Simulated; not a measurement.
# O on the N site in GaN: how the atoms around it move

O on the N site in GaN, a crystal with space group P6₃mc: charge state −1, in a supercell of 72 atoms. The atoms were relaxed with r²SCAN.

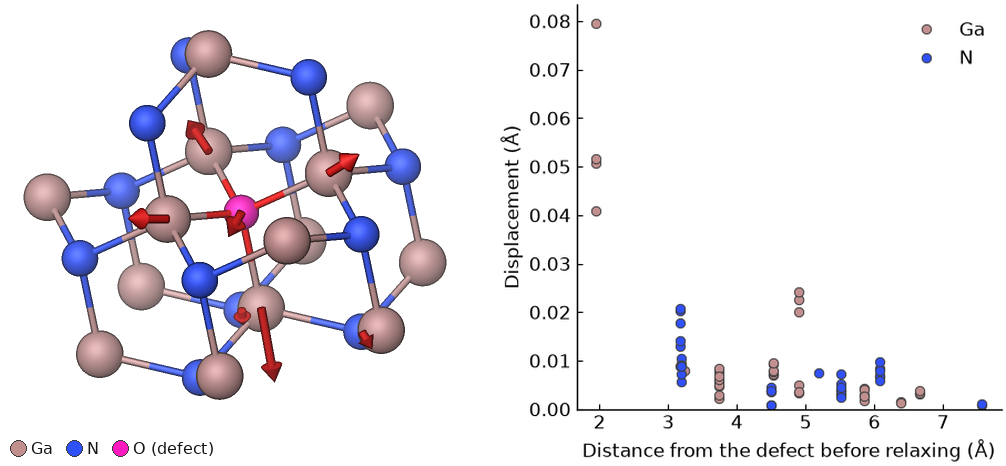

Left: the surroundings of the defect before relaxing, with arrows 19 times as long as the displacements. Right: how far each other atom moves.

The nearest neighbours of the O atom are four Ga. Their distance from it grows from 1.95 to 2.00 Å on average. The largest displacement of another atom is 0.08 Å; beyond 4.8 Å, half the shortest distance between a defect and its periodic image, no atom moves by more than 0.03 Å.

The run (relaxation of atoms, r2SCAN, Ga36N35O, 72 atoms, charge -1, k-mesh 1×1×1, cutoff 500 eV) took 2.1 min on 8 threads of Arm Neoverse V1, shared host.
